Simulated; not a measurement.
# AlN (triplet): correlated methods under varied settings at distance Al1–N2 = 1.963 Å

What do other methods and options give for AlN (triplet) at this geometry, and how long do they take?

The runs use an electronic-structure code, Gaussian basis; the settings change from run to run.

19 further runs of the same task are left out: 2 for a known fault of the program, 11 that didn't finish, 6 set aside as unsound or not needed.

## 1. The system

The geometry derives from a PBE0/def2-TZVP stationary point (not a proven minimum). One bond is set to the value named and the two fragments are kept rigid.

2 atoms, charge 0, spin multiplicity 3.

Atoms are counted from 1 here; the program's logs count them from 0.

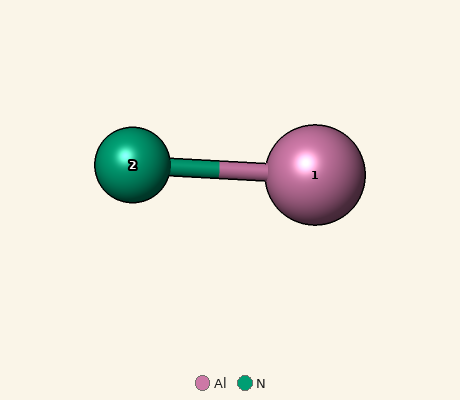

The structure; aluminium pink, nitrogen teal; atoms are numbered from 1 in the order of the file.

## 2. CCSDT on UHF/6-31G

Input file in.yaml:

```yaml
crystal:
  periodic: [false, false, false]
  atoms:
    - {symbol: Al, position_ang: [0.000000, 0.000000, 0.000000]}
    - {symbol: N, position_ang: [0.000000, 0.000000, 1.963000]}
basis:
  gaussian: {orbitals: 6-31G}
magnetization: {spin_polarized: true, initial_magnetization: 2}
correlation: {method: ccsdt, electrons: valence}
```

Started as:

```sh
dft run in.yaml --threads 1 --pin off --events-out ev --progress --plain --max-ram 2393MiB
```

The program printed (excerpt; [...] marks lines left out):

```text
Functional definition: HF
  name "HF"
  cite "Fock, Z. Phys. 61, 126 (1930) doi:10.1007/BF01340294"
  parent pbe
[...]
453 factors; integrals over basis functions are off by at most 1.3e-7 eV
[...]
mean field -8061.39554863 eV, -296.2508222021 hartree, gradient 1.9e-7 eV, S^2 2.032355; 19 other end points of the search recorded, 0 dependent functions left out
determinant -8061.39554863 eV, -296.2508222021 hartree, with singles and doubles -8064.16525784 eV, -296.3526071381 hartree
determinant -8061.39543033 eV, -296.2508178547 hartree, with singles and doubles -8064.16586944 eV, -296.3526296140 hartree
determinant -8060.87978314 eV, -296.2318681698 hartree, with singles and doubles -8064.02490445 eV, -296.3474492460 hartree
determinant -8058.53141479 eV, -296.1455672247 hartree, with singles and doubles -8061.07302813 eV, -296.2389697922 hartree
determinant -8058.29081372 eV, -296.1367252986 hartree, with singles and doubles -8061.31100068 eV, -296.2477151220 hartree
determinant -8061.39554863 eV, -296.2508222021 hartree, with singles and doubles -8064.16684881 eV, -296.3526656051 hartree
determinant -8061.39543033 eV, -296.2508178547 hartree, with singles and doubles -8064.16696953 eV, -296.3526700416 hartree
determinant -8060.87978314 eV, -296.2318681698 hartree, with singles and doubles -8064.03691419 eV, -296.3478905958 hartree
6 core orbitals not correlated: weight in the atoms' cores, before any rotation towards them, 1.000 or more for the frozen orbitals, at most 0.000 for the correlated occupied ones
reference -8061.39543033 eV, -296.2508178547 hartree; 5, 3 occupied and 11, 13 virtual orbitals, 453 factors
second order -2.15081204 eV of doubles, -0.00000000 eV of singles
cycle   1  -2.51431456 eV  change   -3.6e-1 eV  update   7.8e-2
[...]
cycle  21  -2.82849525 eV  change   -3.7e-7 eV  update   6.2e-7
Total energy: -8064.22392558 eV, -296.3547631377 hartree
```

It took 4.1 s on 1 thread of Arm Neoverse V1, shared host.

From the report: ⟨S²⟩ of the determinant 2.019 (pure triplet: 2.00); correlation -2.8285 eV; T1 0.022; largest double amplitude 0.08.

## 3. CCSD(T) on UHF/cc-pVDZ

in.yaml, as its differences from that of step 2:

```diff
@@ -6,4 +6,4 @@
 basis:
-  gaussian: {orbitals: 6-31G}
+  gaussian: {orbitals: cc-pVDZ}
 magnetization: {spin_polarized: true, initial_magnetization: 2}
-correlation: {method: ccsdt, electrons: valence}
+correlation: {method: ccsd_t, electrons: valence, diis_vectors: 12}
```

Launched as before.

The program printed (excerpt; [...] marks lines left out):

```text
Functional definition: HF
  name "HF"
  cite "Fock, Z. Phys. 61, 126 (1930) doi:10.1007/BF01340294"
  parent pbe
[...]
318 factors; integrals over basis functions are off by at most 4.7e-4 eV
[...]
mean field -8062.51298287 eV, -296.2918871527 hartree, gradient 1.4e-6 eV, S^2 2.070344; 18 other end points of the search recorded, 0 dependent functions left out
determinant -8062.51298287 eV, -296.2918871527 hartree, with singles and doubles -8067.09576451 eV, -296.4603012719 hartree
determinant -8061.93887632 eV, -296.2707891261 hartree, with singles and doubles -8066.82748888 eV, -296.4504423241 hartree
determinant -8059.86225821 eV, -296.1944748185 hartree, with singles and doubles -8063.93981936 eV, -296.3443224267 hartree
determinant -8059.40823463 eV, -296.1777897595 hartree, with singles and doubles -8064.01244009 eV, -296.3469911893 hartree
determinant -8062.51298287 eV, -296.2918871527 hartree, with singles and doubles -8067.10048231 eV, -296.4604746478 hartree
determinant -8061.93887632 eV, -296.2707891261 hartree, with singles and doubles -8066.84059156 eV, -296.4509238389 hartree
determinant -8062.51127431 eV, -296.2918243645 hartree, with singles and doubles -8067.10042374 eV, -296.4604724952 hartree
determinant -8062.51127431 eV, -296.2918243645 hartree, with singles and doubles -8067.10111718 eV, -296.4604979787 hartree
6 core orbitals not correlated: weight in the atoms' cores, before any rotation towards them, 1.000 or more for the frozen orbitals, at most 0.000 for the correlated occupied ones
reference -8062.51127431 eV, -296.2918243645 hartree; 5, 3 occupied and 21, 23 virtual orbitals, 318 factors
second order -3.74321631 eV of doubles, -0.00000000 eV of singles
cycle   1  -4.58983776 eV  change    5.1e-6 eV  update   2.4e-6
cycle   2  -4.58983374 eV  change    4.0e-6 eV  update   1.5e-6
perturbative correction -0.10078519 eV, -0.0037037875 hartree
Total energy: -8067.20189325 eV, -296.4642014311 hartree
```

Run time: 3.9 s. Hardware: 1 thread of Arm Neoverse V1, shared host.

From the report: ⟨S²⟩ of the determinant 2.017 (pure triplet: 2.00); correlation -4.6906 eV; T1 0.019; largest double amplitude 0.08.

## 4. NEVPT2(6,6)/6-31G

Input file in.yaml:

```yaml
crystal:
  periodic: [false, false, false]
  atoms:
    - {symbol: Al, position_ang: [0.000000, 0.000000, 0.000000]}
    - {symbol: N, position_ang: [0.000000, 0.000000, 1.963000]}
basis:
  gaussian: {orbitals: 6-31G}
magnetization: {spin_polarized: false, initial_magnetization: 2}
correlation: {method: sc_nevpt2, electrons: outside_noble_gas, active_space: {window: {electrons: 6, orbitals: 6}, states: [{multiplicity: 3, weights: [1, 1]}, {multiplicity: 5, weights: [1]}]}}
scf: {lower_state_search: light}
output: {forces: true}
```

Launched as before.

The program printed (excerpt; [...] marks lines left out):

```text
Functional definition: HF
  name "HF"
  cite "Fock, Z. Phys. 61, 126 (1930) doi:10.1007/BF01340294"
  parent pbe
[...]
453 factors; integrals over basis functions are off by at most 1.3e-7 eV
[...]
mean field -8061.31350759 eV, -296.2478072494 hartree, gradient 4.7e-6 eV, S^2 2.000000; 12 other end points of the search recorded, 0 dependent functions left out
reference -8061.31350759 eV, -296.2478072494 hartree; 11, 9 occupied and 11, 13 virtual orbitals, 453 factors
state -8062.07790005 eV, -296.2758981543 hartree
state -8061.81440286 eV, -296.2662148109 hartree
state -8062.07790005 eV, -296.2758981543 hartree; corrected -8063.64584332 eV, -296.3335190066 hartree
state -8061.81440286 eV, -296.2662148109 hartree; corrected -8063.47648881 eV, -296.3272953431 hartree
state -8060.22041577 eV, -296.2076368658 hartree
state -8060.22041577 eV, -296.2076368658 hartree; corrected -8061.64557625 eV, -296.2600105475 hartree
[...]
state -8061.72770467 eV, -296.2630287114 hartree; corrected -8063.67777268 eV, -296.3346923888 hartree
state -8059.72364425 eV, -296.1893808494 hartree
state -8059.72364425 eV, -296.1893808494 hartree; corrected -8061.59297965 eV, -296.2580776581 hartree
state -8061.81198270 eV, -296.2661258717 hartree; corrected -8063.67116426 eV, -296.3344495340 hartree
state -8061.72770467 eV, -296.2630287114 hartree; corrected -8063.67777268 eV, -296.3346923888 hartree
state -8059.72364425 eV, -296.1893808494 hartree; corrected -8061.59297965 eV, -296.2580776581 hartree
[...]
WARN: the results are in doubt because another end's mean lies 0.283 eV lower, and its corrected mean 0.058 eV higher
Total energy: -8062.98063886 eV, -296.3090731936 hartree
Atom 0 at     0.000000     0.000000     0.000000 Å, force    -0.000000     0.000000    -0.759851 eV/Å
Atom 1 at     0.000000     0.000000     1.963000 Å, force     0.000000    -0.000000     0.759851 eV/Å
Dipole moment:     0.000000    -0.000000    -0.325500 e Å
In doubt: another end's mean lies 0.283 eV lower, and its corrected mean 0.058 eV higher
```

Wall time 3.4 s (1 thread of Arm Neoverse V1, shared host).

From the report: 96 determinants; active occupations (of the averaged states) 1.91, 1.37, 1.29, 1.00, 0.37, 0.07. The program marks this result as in doubt; its last lines say why.

## 5. CISD/6-31G

Input file in.yaml:

```yaml
crystal:
  periodic: [false, false, false]
  atoms:
    - {symbol: Al, position_ang: [0.000000, 0.000000, 0.000000]}
    - {symbol: N, position_ang: [0.000000, 0.000000, 1.963000]}
basis:
  gaussian: {orbitals: 6-31G}
magnetization: {spin_polarized: false, initial_magnetization: 2}
correlation: {active_space: {ras: {orbitals: [9, 2, 11], electrons: 20, max_holes: 2, max_particles: 2}, fixed_orbitals: true}}
output: {forces: true}
```

Same command.

The program printed (excerpt; [...] marks lines left out):

```text
Functional definition: HF
  name "HF"
  cite "Fock, Z. Phys. 61, 126 (1930) doi:10.1007/BF01340294"
  parent pbe
[...]
270 factors; integrals over basis functions are off by at most 1.1e-4 eV
[...]
mean field -8061.31343374 eV, -296.2478045356 hartree, gradient 4.8e-6 eV, S^2 2.000000; 12 other end points of the search recorded, 0 dependent functions left out
reference -8061.31343374 eV, -296.2478045356 hartree; 11, 9 occupied and 11, 13 virtual orbitals, 270 factors
state -8064.12371606 eV, -296.3510805059 hartree
[...]
Total energy: -8064.12371606 eV, -296.3510805059 hartree
Atom 0 at     0.000000     0.000000     0.000000 Å, force    -0.000000     0.000000    -0.913333 eV/Å
Atom 1 at     0.000000     0.000000     1.963000 Å, force     0.000000    -0.000000     0.913333 eV/Å
Dipole moment:     0.000000     0.000000    -0.420295 e Å
```

Run time: 5 s. Hardware: 1 thread of Arm Neoverse V1, shared host.

From the report: 22,128 determinants.

(Part 1 of 2 ends here.)
